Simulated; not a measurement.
**AlGa2H (singlet): wave-function methods side by side at a displaced geometry (v2), cc-pVDZ**

How much of the correlation energy of AlGa2H (singlet) does each wave-function method recover here?

Program: an electronic-structure code, Gaussian basis. Level of theory: cc-pVDZ, core rule «outside noble gas», up to 33 orbitals frozen. These are calculated values, not measurements.

The runs, in order: UHF; CCSD(T) on RHF; CCSD(T) on UHF; BCCD(T) on RHF; CISD; CCSDT(Q) on RHF; CCSDT(Q) on UHF; CASSCF and MRCISD+Q, 8 electrons in 8 orbitals; CASSCF and MRCISD+Q(relaxed), 8 electrons in 8 orbitals; CASSCF and NEVPT2, 8 electrons in 8 orbitals.

30 further runs of the same task are left out: 15 that didn't finish, 15 set aside as unsound or not needed. Runs told in other sessions of the task aren't counted.

**1. What is computed**

The geometry is a PBE0/def2-TZVP stationary point (not a proven minimum) with its atoms shifted at random (size 0.100 Å). No spin-orbit coupling is included. The filled d shell of Ga may be among the frozen orbitals whatever the setting's name suggests.

4 atoms, charge 0, spin multiplicity 1.

Atoms are counted from 1 here; the program's logs count them from 0.

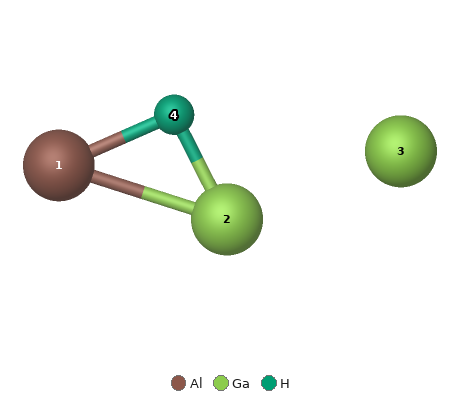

The structure; aluminium brown, gallium green, hydrogen teal; atoms are numbered from 1 in the order of the file.

In the tables R marks a restricted determinant and U an unrestricted one; 'frontier' is the active space of 8 electrons in 8 orbitals; energies count from the table's Hartree-Fock row.

**2. UHF**

The input, in.yaml:

```yaml
crystal:
  periodic: [false, false, false]
  atoms:
    - {symbol: Al, position_ang: [0.105438, 0.607513, 3.127130]}
    - {symbol: Ga, position_ang: [-0.059436, -0.479010, 0.734408]}
    - {symbol: Ga, position_ang: [0.017184, 0.227146, -1.963805]}
    - {symbol: H, position_ang: [0.100293, 1.159825, 1.331892]}
basis:
  gaussian: {orbitals: cc-pVDZ}
magnetization: {spin_polarized: true, initial_magnetization: 0}
hamiltonian: {xc: hf}
output: {orbitals: {seedname: orbitals}}
```

Command:

```console
> dft run in.yaml --threads 1 --pin off --events-out ev --progress --plain --max-ram 2393MiB
```

Output:

```text
Functional definition: HF
  name "HF"
  cite "Fock, Z. Phys. 61, 126 (1930) doi:10.1007/BF01340294"
  parent pbe
  exchange = exact_x
  correlation = 0
872 factors; integrals over basis functions are off by at most 1.1e-3 eV
mean field evaluation 1: about -111261.1197 eV, gradient 7.9e0 eV
mean field evaluation 2: about -111261.1245 eV, gradient 7.9e0 eV
mean field evaluation 4: about -111262.2694 eV, gradient 1.1e0 eV
mean field evaluation 8: about -111262.3357 eV, gradient 2.4e-1 eV
mean field evaluation 16: about -111263.7326 eV, gradient 2.3e-1 eV
mean field evaluation 32: about -111264.1092 eV, gradient 8.0e-5 eV
mean field evaluation 64: about -111263.9346 eV, gradient 7.9e-3 eV
mean field evaluation 96: about -111264.0300 eV, gradient 2.7e-1 eV
mean field evaluation 128: about -111263.8631 eV, gradient 8.5e-1 eV
mean field evaluation 160: about -111263.9045 eV, gradient 1.0e0 eV
mean field evaluation 192: about -111261.4971 eV, gradient 4.8e0 eV
mean field evaluation 224: about -111262.9694 eV, gradient 2.7e0 eV
mean field evaluation 256: about -111261.4595 eV, gradient 3.4e0 eV
mean field evaluation 288: about -111262.3270 eV, gradient 1.7e-4 eV
mean field -111264.10919311 eV, -4088.8805953249 hartree, gradient 8.2e-6 eV, S^2 1.126311; 10 other end points of the search recorded, 0 dependent functions left out
reference -111264.10919311 eV, -4088.8805953249 hartree; 38, 38 occupied and 39, 39 virtual orbitals, 872 factors
Total energy: -111264.10919311 eV, -4088.8805953249 hartree
```

It took 28 s on 1 thread of Arm Neoverse V1, shared host.

From the report: ⟨S²⟩ of the determinant 1.126 (pure singlet: 0.00). The determinant of HF (⟨S²⟩ 1.13) is far from a pure spin state, so its energy mixes those of several spin states; that is harmless only where they are near-degenerate.

The unrestricted solution breaks the spin symmetry, so the restricted determinant is unstable here.

**3. CCSD(T) on RHF**

Changes to in.yaml since step 2:

```diff
@@ -9,4 +9,3 @@
   gaussian: {orbitals: cc-pVDZ}
-magnetization: {spin_polarized: true, initial_magnetization: 0}
-hamiltonian: {xc: hf}
-output: {orbitals: {seedname: orbitals}}
+magnetization: {spin_polarized: false}
+correlation: {method: ccsd_t, electrons: outside_noble_gas}
```

Launched as before.

Output, shortened:

```text
Functional definition: HF
  name "HF"
  cite "Fock, Z. Phys. 61, 126 (1930) doi:10.1007/BF01340294"
  parent pbe
[...]
872 factors; integrals over basis functions are off by at most 1.1e-3 eV
[...]
mean field -111263.73243761 eV, -4088.8667498154 hartree, gradient 1.5e-6 eV, S^2 0.000000; 8 other end points of the search recorded, 0 dependent functions left out; unrestricted orbitals would lower it
determinant -111263.73243761 eV, -4088.8667498154 hartree, with singles and doubles -111269.03870546 eV, -4089.0617515624 hartree
determinant -111262.32698788 eV, -4088.8151004908 hartree, with singles and doubles -111268.25651341 eV, -4089.0330065348 hartree
determinant -111260.28022233 eV, -4088.7398832440 hartree, with singles and doubles -111265.96339659 eV, -4088.9487360458 hartree
33 core orbitals not correlated: weight in the atoms' cores, before any rotation towards them, 0.999 or more for the frozen orbitals, at most 0.001 for the correlated occupied ones
reference -111263.73243761 eV, -4088.8667498154 hartree; 5, 5 occupied and 39, 39 virtual orbitals, 872 factors
second order -4.04894252 eV of doubles, -0.00000000 eV of singles
cycle   1  -5.30618350 eV  change    8.4e-5 eV  update   1.8e-3
[...]
cycle  14  -5.30620583 eV  change   -3.3e-7 eV  update   8.7e-6
perturbative correction -0.20513228 eV, -0.0075384721 hartree
Total energy: -111269.24377572 eV, -4089.0692877553 hartree
```

Wall time 12 s (1 thread of Arm Neoverse V1, shared host).

From the report: correlation -5.5113 eV; T1 0.020; largest double amplitude 0.08.

**4. CCSD(T) on UHF**

Changes to in.yaml since step 3:

```diff
@@ -9,3 +9,3 @@
   gaussian: {orbitals: cc-pVDZ}
-magnetization: {spin_polarized: false}
+magnetization: {spin_polarized: true, initial_magnetization: 0}
 correlation: {method: ccsd_t, electrons: outside_noble_gas}
```

Launched as before.

Output, shortened:

```text
Functional definition: HF
  name "HF"
  cite "Fock, Z. Phys. 61, 126 (1930) doi:10.1007/BF01340294"
  parent pbe
[...]
872 factors; integrals over basis functions are off by at most 1.1e-3 eV
[...]
mean field -111264.10919311 eV, -4088.8805953249 hartree, gradient 2.0e-6 eV, S^2 1.126311; 16 other end points of the search recorded, 0 dependent functions left out
determinant -111264.10919311 eV, -4088.8805953249 hartree, with singles and doubles -111269.05768708 eV, -4089.0624491239 hartree
determinant -111263.93459827 eV, -4088.8741790830 hartree, with singles and doubles -111268.95898951 eV, -4089.0588220552 hartree
determinant -111263.24238580 eV, -4088.8487407438 hartree, with singles and doubles -111268.12867730 eV, -4089.0283086442 hartree
determinant -111264.10919311 eV, -4088.8805953249 hartree, with singles and doubles -111269.07486837 eV, -4089.0630805249 hartree
determinant -111263.93459827 eV, -4088.8741790830 hartree, with singles and doubles -111268.96001679 eV, -4089.0588598071 hartree
determinant -111263.79115895 eV, -4088.8689077852 hartree, with singles and doubles -111268.98297792 eV, -4089.0597036129 hartree
determinant -111263.79050500 eV, -4088.8688837529 hartree, with singles and doubles -111268.98334127 eV, -4089.0597169658 hartree
determinant -111262.32698788 eV, -4088.8151004908 hartree, with singles and doubles -111268.25621998 eV, -4089.0329957515 hartree
33 core orbitals not correlated: weight in the atoms' cores, before any rotation towards them, 0.999 or more for the frozen orbitals, at most 0.001 for the correlated occupied ones
reference -111264.10919311 eV, -4088.8805953249 hartree; 5, 5 occupied and 39, 39 virtual orbitals, 872 factors
second order -3.64117056 eV of doubles, -0.00000000 eV of singles
cycle   1  -4.96567504 eV  change    2.2e-7 eV  update   4.7e-6
perturbative correction -0.21035313 eV, -0.0077303350 hartree
Total energy: -111269.28522129 eV, -4089.0708108519 hartree
```

It took 92 s on 1 thread of Arm Neoverse V1, shared host.

From the report: ⟨S²⟩ of the determinant 1.126 (pure singlet: 0.00); correlation -5.1760 eV; T1 0.078; largest double amplitude 0.04. The determinant of CCSD(T) (⟨S²⟩ 1.13) is far from a pure spin state, so its energy mixes those of several spin states; high orders of coupled cluster remove much of that, low ones don't.

**5. BCCD(T) on RHF**

Changes to in.yaml since step 4:

```diff
@@ -9,3 +9,3 @@
   gaussian: {orbitals: cc-pVDZ}
-magnetization: {spin_polarized: true, initial_magnetization: 0}
-correlation: {method: ccsd_t, electrons: outside_noble_gas}
+magnetization: {spin_polarized: false}
+correlation: {method: bccd_t, electrons: outside_noble_gas}
```

Same command.

Output, shortened:

```text
Functional definition: HF
  name "HF"
  cite "Fock, Z. Phys. 61, 126 (1930) doi:10.1007/BF01340294"
  parent pbe
[...]
872 factors; integrals over basis functions are off by at most 1.1e-3 eV
[...]
mean field -111263.73243761 eV, -4088.8667498154 hartree, gradient 1.5e-6 eV, S^2 0.000000; 8 other end points of the search recorded, 0 dependent functions left out; unrestricted orbitals would lower it
determinant -111263.73243761 eV, -4088.8667498154 hartree, with singles and doubles -111269.03870546 eV, -4089.0617515624 hartree
determinant -111262.32698788 eV, -4088.8151004908 hartree, with singles and doubles -111268.25651341 eV, -4089.0330065348 hartree
determinant -111260.28022233 eV, -4088.7398832440 hartree, with singles and doubles -111265.96339659 eV, -4088.9487360458 hartree
33 core orbitals not correlated: weight in the atoms' cores, before any rotation towards them, 0.999 or more for the frozen orbitals, at most 0.001 for the correlated occupied ones
reference -111263.73243761 eV, -4088.8667498154 hartree; 5, 5 occupied and 39, 39 virtual orbitals, 872 factors
second order -4.04894252 eV of doubles, -0.00000000 eV of singles
cycle   1  -5.30094788 eV  change    5.3e-3 eV  update   5.2e-3
[...]
cycle  15  -5.29872881 eV  change    4.8e-6 eV  update   1.0e-5
perturbative correction -0.21391988 eV, -0.0078614104 hartree
Total energy: -111269.24508629 eV, -4089.0693359179 hartree
```

It took 13 s on 1 thread of Arm Neoverse V1, shared host.

From the report: correlation -5.5126 eV; largest double amplitude 0.08.

**6. CISD**

Changes to in.yaml since step 5:

```diff
@@ -9,3 +9,2 @@
   gaussian: {orbitals: cc-pVDZ}
-magnetization: {spin_polarized: false}
-correlation: {method: bccd_t, electrons: outside_noble_gas}
+correlation: {active_space: {ras: {orbitals: [5, 0, 39], electrons: 10, max_holes: 2, max_particles: 2}, fixed_orbitals: true}}
```

The command is unchanged.

Output:

```text
Functional definition: HF
  name "HF"
  cite "Fock, Z. Phys. 61, 126 (1930) doi:10.1007/BF01340294"
  parent pbe
  exchange = exact_x
  correlation = 0
872 factors; integrals over basis functions are off by at most 1.1e-3 eV
mean field evaluation 1: about -111261.1197 eV, gradient 1.1e1 eV
mean field evaluation 2: about -111261.1245 eV, gradient 1.1e1 eV
mean field evaluation 4: about -111262.2698 eV, gradient 1.6e0 eV
mean field evaluation 8: about -111262.3422 eV, gradient 3.5e-1 eV
mean field evaluation 16: about -111263.7324 eV, gradient 2.3e-2 eV
mean field evaluation 32: about -111263.6762 eV, gradient 1.4e0 eV
mean field -111263.73243761 eV, -4088.8667498154 hartree, gradient 1.5e-6 eV, S^2 0.000000; 5 other end points of the search recorded, 0 dependent functions left out
reference -111263.73243761 eV, -4088.8667498154 hartree; 38, 38 occupied and 39, 39 virtual orbitals, 872 factors
state -111268.41211196 eV, -4089.0387246758 hartree
Total energy: -111268.41211196 eV, -4089.0387246758 hartree
```

It took 5 s on 1 thread of Arm Neoverse V1, shared host.

From the report: 53,236 determinants.

**7. CCSDT(Q) on RHF**

Changes to in.yaml since step 6:

```diff
@@ -9,2 +9,3 @@
   gaussian: {orbitals: cc-pVDZ}
-correlation: {active_space: {ras: {orbitals: [5, 0, 39], electrons: 10, max_holes: 2, max_particles: 2}, fixed_orbitals: true}}
+magnetization: {spin_polarized: false}
+correlation: {method: ccsdt_q, electrons: outside_noble_gas}
```

The command is unchanged.

Output, shortened:

```text
Functional definition: HF
  name "HF"
  cite "Fock, Z. Phys. 61, 126 (1930) doi:10.1007/BF01340294"
  parent pbe
[...]
1534 factors; integrals over basis functions are off by at most 1.5e-7 eV
[...]
mean field -111263.73251411 eV, -4088.8667526271 hartree, gradient 3.0e-6 eV, S^2 0.000000; 8 other end points of the search recorded, 0 dependent functions left out; unrestricted orbitals would lower it
determinant -111263.73251411 eV, -4088.8667526271 hartree, with singles and doubles -111269.03879749 eV, -4089.0617549445 hartree
determinant -111262.32706615 eV, -4088.8151033670 hartree, with singles and doubles -111268.25660498 eV, -4089.0330098999 hartree
determinant -111260.28029228 eV, -4088.7398858147 hartree, with singles and doubles -111265.96348138 eV, -4088.9487391618 hartree
33 core orbitals not correlated: weight in the atoms' cores, before any rotation towards them, 0.999 or more for the frozen orbitals, at most 0.001 for the correlated occupied ones
reference -111263.73251411 eV, -4088.8667526271 hartree; 5, 5 occupied and 39, 39 virtual orbitals, 1534 factors
second order -4.04898712 eV of doubles, -0.00000000 eV of singles
cycle   1  -4.87499039 eV  change   -8.3e-1 eV  update   1.1e-1
[...]
cycle  39  -5.55936142 eV  change   -4.2e-7 eV  update   9.4e-7
perturbative correction -0.01871223 eV, -0.0006876617 hartree
Total energy: -111269.31058776 eV, -4089.0717430525 hartree
```

Wall time 47 s (1 thread of Arm Neoverse V1, shared host); peak memory 0.32 GiB.

From the report: correlation -5.5781 eV; T1 0.022; largest double amplitude 0.12.

[end of part 1 of 2]
